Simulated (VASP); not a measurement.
# Where the states of Bi lie

Bismuth (Bi) in the trigonal space group R3̄m, a = 4.517 Å and c = 11.754 Å. Calculated in VASP with the PBEsol functional (9 × 9 × 9 k-points). Zero is the Fermi level.

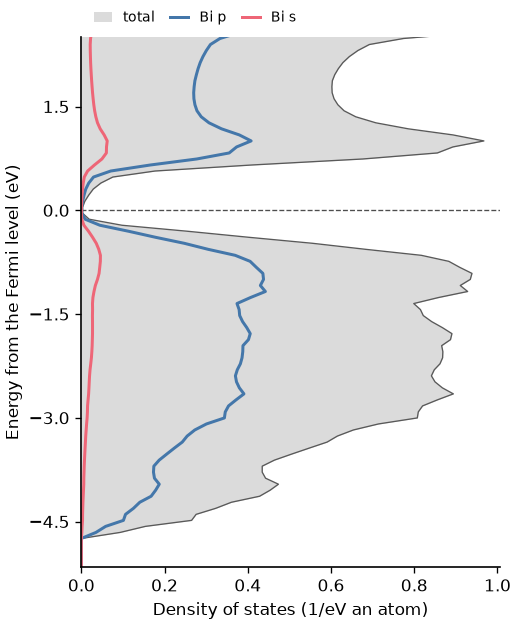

The density of states at the Fermi level is 0.00049 per eV and atom. The Fermi level lies in a dip, since the 2 eV below it average 0.70. The filled states reach without a break from zero down to about −4.7 eV and hold 3 electrons an atom; taken together they are mainly Bi p (about 45 %). The run's other 12 electrons an atom lie deeper. Shares are parts of the total, and like the curves by orbital they count only what lies inside spheres round the atoms. Spin–orbit coupling is left out; with Bi in the crystal it would split and shift some of these bands.

The run (VASP, SCF and DOS, PBEsol, Bi, 2 atoms, k-mesh 9×9×9, cutoff 400 eV) took 32 s on 2 MPI ranks of Intel Xeon Platinum 8259CL at 2.50GHz (Skylake/Cascade Lake), shared host.
